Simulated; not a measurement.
**C: density, localisation and related maps**

The calculation's input:

```
crystal:
  lattice:
    - [2.4831064202, 0.0, 0.0]
    - [-1.2415532101, 2.1504332402, 0.0]
    - [0.0, 0.0, 4.1359115932]
  atoms:
    - { symbol: C, position: [0.328500677, 0.6666666667, 0.0570227988] }
    - { symbol: C, position: [0.671499323, 0.3333333333, 0.5570227988] }
    - { symbol: C, position: [0.3381659897, 0.6666666667, 0.4429772012] }
    - { symbol: C, position: [0.6618340103, 0.3333333333, 0.9429772012] }
basis:
  ecutwfc: 520.0
kpoints:
  mp_grid: { grid: [12, 12, 6] }
hamiltonian:
  xc: lda
  pseudopotentials: { kind: paw, paw: { folder: soft_1 } }
scf:
  occupations: { method: gaussian, width: 0.05 }
output:
  forces: true
  stress: true
  eigenvalues: true
  write_density: true
  write_potential: true
  elf: true
  volumetric_format: npy
```

Command:

```sh
dft run input.yaml --threads 1 --pin off --max-ram 2048MiB --backend cpu --events-out ev --progress --plain --runs-dir out
```

Below, planes, directions and counts refer to the conventional cell (a = 2.48 Å, b = 4.30 Å, c = 4.14 Å, α = 90.00°, β = 90.00°, γ = 90.00°).

Space group C222₁; not relaxed (largest force 1.6 eV/Å); PAW files of the earlier set (soft_1).

All numbers below come from DFT LDA, scalar-relativistic, plane waves, PAW.

The density is the valence pseudo-density of a PAW calculation; it isn't the true density close to the nuclei.

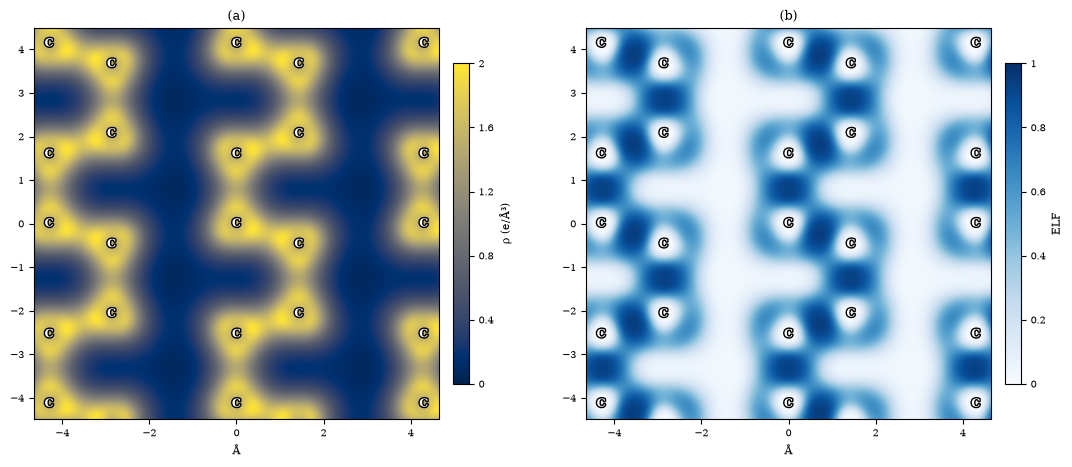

Figure 1. (a) valence pseudo-density; (b) electron localisation function on the (100) plane of the conventional cell.

What do the fields say about this system?

Answer. The plane passes through C nuclei. C–C (1.51 Å): ρ is about 1.7 e/Å³ halfway; the ELF peaks at about 0.95 between the atoms: a covalent bond. C–C (1.60 Å): ρ is about 1.4 e/Å³ halfway; the ELF peaks at about 0.95 between the atoms (localised, covalent bonding). Between the atoms the lowest density in this plane is 0.08 e/Å³.

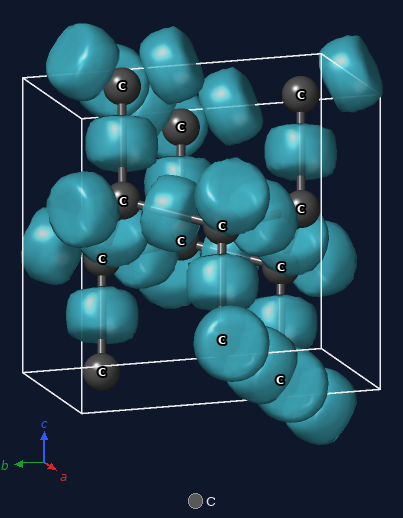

Figure 2. Isosurface of the electron localisation function at 0.7 (cyan), seen at an oblique angle. Core shells and regions of very low density are left out. Sticks mark near contacts.

Identify the bonds, lone pairs and shells in this picture.

Answer. The surface consists of 16 regions between bonded C–C atoms (shared pairs), counted in one cell of 8 atoms. Regions shared between cells count once.

Metal or insulator at this level of theory?

Answer. It is gapped, with a Kohn–Sham gap of 3.3 eV on the k-point mesh, an upper bound to the gap of this method.

Run time: the LDA single point behind this (4 atoms in its input) took 7.9 s of wall time on one thread of Arm Neoverse V1, with a peak memory of 0.33 GiB. The host was shared with other jobs. The program was a development build.
